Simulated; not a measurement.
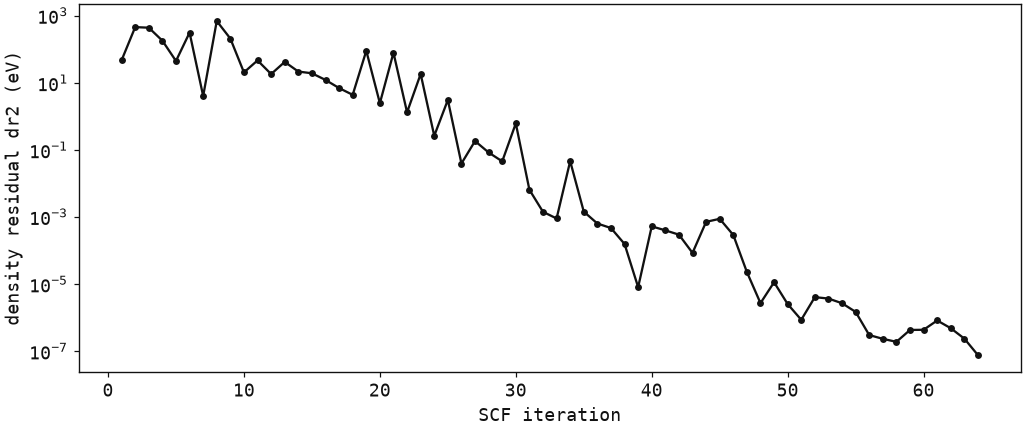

The plot shows the SCF iterations of a calculation: density residual dr2. The starting density is a sum of atomic densities corrected by a trained network.

Ti$_{5}$H (slab, 6 atoms in the cell), run with an electronic-structure code.

```
crystal:
  lattice:
    - [2.935796943, 0.0, 0.0]
    - [-1.4678984715, 2.542474733, 0.0]
    - [0.0, 0.0, 28.2723858137]
  atoms:
    - { symbol: Ti, position: [0.6666666667, 0.3333333333, 0.3006467178] }
    - { symbol: Ti, position: [0.3333333333, 0.6666666667, 0.3826382578] }
    - { symbol: Ti, position: [0.6666666667, 0.3333333333, 0.4648987897] }
    - { symbol: Ti, position: [0.3333333333, 0.6666666667, 0.549404545] }
    - { symbol: Ti, position: [0.6666666667, 0.3333333333, 0.6277109926] }
    - { symbol: H, position: [0.0, 0.0, 0.6634741413] }
basis:
  ecutwfc: 500
kpoints:
  mp_grid: { grid: [1, 1, 1] }
hamiltonian:
  xc: r2scan
scf:
  occupations: { method: gaussian, width: 0.1 }
  max_iter: 100
output:
  forces: true
  eigenvalues: true
efield:
  axis: 3
  dipole_correction: true
  ramp_width: 0.04
```

Run as:
```bash
dft run input.yaml --threads 2 --pin off --max-ram 5120MiB --backend cpu --events-out ev --progress --plain --runs-dir out
```

Q: Did the calculation converge?

A: Converged, in 64 iterations. The residual is down to about 3 × 10⁻⁷ by step 56 and then hovers near that level until the run closes.

Q: What is the residual at the start and at the end?

A: It starts near 50 and ends near 7 × 10⁻⁸ eV.

Q: Is anything amiss with this input?

A: The input holds a fault (one k-point for a small cell). The SCF closed all the same, which doesn't make the results meaningful for the real system.

Cost: the run behind this (6 atoms in its input) took 21 s of wall time on 2 threads of Intel Xeon Platinum 8488C (Sapphire Rapids), with a peak memory of 0.9 GiB. The host was shared with other jobs. The program was a development build.
